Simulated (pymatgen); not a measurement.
# X-ray and neutron powder patterns of MoRh₃

MoRh₃ in the hexagonal space group P6̄m2; a = 2.773 Å and c = 8.828 Å (computed by DFT). The two patterns below are simulations from the same structure, for Cu Kα radiation (1.5418 Å) and neutrons of 1.1545 Å (without magnetic scattering). The axis Q = 4π sin θ/λ doesn’t depend on the wavelength, so lines of the same planes stand at the same place.

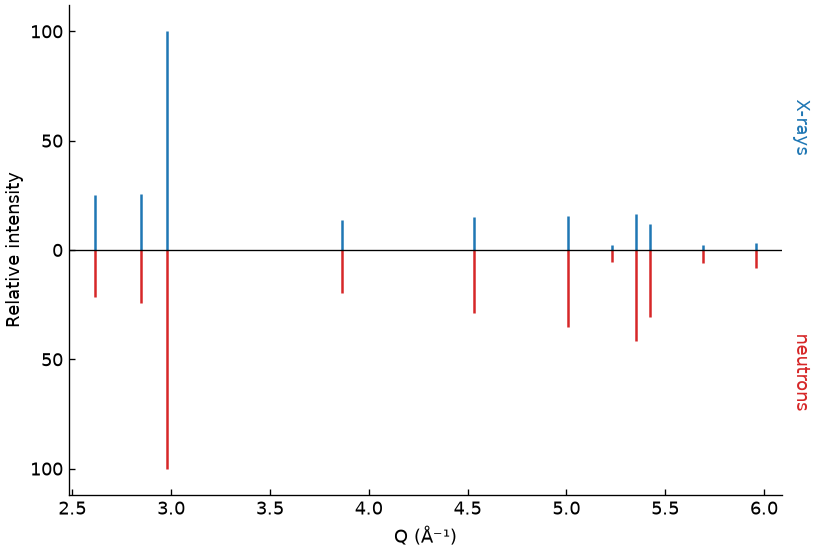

(102), at d = 2.109 Å, is the strongest line with both in the range shown. (114) goes from 16 % with X-rays to 42 % with neutrons. X-rays scatter from electrons, so Rh with 45 of them outweighs Mo with 42, and the atoms' scattering falls off towards high Q. Neutrons scatter from nuclei, without such a fall-off, and with scattering lengths that have nothing to do with the number of electrons: 5.9 fm for Rh and 6.7 fm for Mo. The X-ray pattern was computed with a B factor of 0.7 Å², the neutron pattern with a B factor of 0.3 Å². Both patterns are scaled to their strongest line in the range shown, and some weak lines are left out. The run says nothing on whether this crystal structure is the stable one.

What the underlying runs cost (pymatgen, MoRh3), all on 1 thread of AMD EPYC 7R43 (Zen 3), shared host:

| run | wall time |
| --- | --- |
| X-ray powder pattern | 2.2 s |
| neutron powder pattern | 2.2 s |
